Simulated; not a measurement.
## Single-point calculation of CH$_{2}$B

System: CH$_{2}$B, multiplicity 2, SMILES [B]=C.
Method: UKS PBE-D4/def2-TZVPP.

The geometry is a minimum found at another level. The geometry comes from this level: PBE0-D4/def2-TZVP.

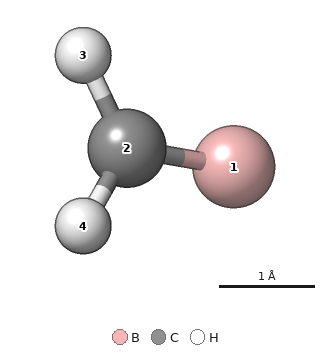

**Figure 1.** The structure (ball-and-stick view, seen at an oblique angle; atoms are numbered from 1 in the order of the input).

Input:
```yaml
crystal:
  periodic: [false, false, false]
  atoms:
    - {symbol: B, position_ang: [0.154037, -0.971637, 0.880814]}
    - {symbol: C, position_ang: [-0.007153, 0.045066, -0.040861]}
    - {symbol: H, position_ang: [0.577108, 0.958673, 0.012753]}
    - {symbol: H, position_ang: [-0.723992, -0.032101, -0.852706]}
basis:
  gaussian: {orbitals: def2-TZVPP}
magnetization: {spin_polarized: true, initial_magnetization: 1}
hamiltonian: {xc: pbe, dispersion: d4}
```

Log:
```
Functional definition: PBE
  name "PBE"
  cite "Perdew, Burke & Ernzerhof, Phys. Rev. Lett. 77, 3865 (1996) doi:10.1103/PhysRevLett.77.3865"
  parent pbe
  parameter kappa = 0.804
  parameter beta = 0.06672455060314922
  exchange = pbe_x(kappa = kappa, mu = beta*pi^2/3)
  correlation = pbe_c(beta = beta)
467 factors; their error is unknown
mean field evaluation 1: about -1727.9490 eV, gradient 4.9e1 eV
mean field evaluation 2: about -1684.0263 eV, gradient 8.5e1 eV
mean field evaluation 4: about -1738.6787 eV, gradient 1.1e1 eV
mean field evaluation 8: about -1739.4237 eV, gradient 2.0e-1 eV
mean field evaluation 16: about -1739.4238 eV, gradient 5.4e-5 eV
mean field evaluation 32: about -1738.3453 eV, gradient 8.5e0 eV
mean field -1739.42379242 eV, -63.9226453477 hartree, gradient 5.4e-5 eV, S^2 0.761577; 4 other end points of the search recorded, 0 dependent functions left out
reference -1739.42382520 eV, -63.9226465524 hartree; 7, 6 occupied and 83, 84 virtual orbitals, 467 factors
Total energy: -1739.46164646 eV, -63.9240364578 hartree
```

Results in brief:

```tsv
quantity	value
outcome	converged
total energy	−1739.4616 eV
mean-field energy	−1739.4238 eV
dispersion energy	−0.0378 eV
⟨S²⟩	0.762
SCF solution under orbital rotations	stable
hardware	2 CPU threads, shared host
wall time	1.6 s (CPU time 2.9 s)
peak memory	0.14 GiB
```
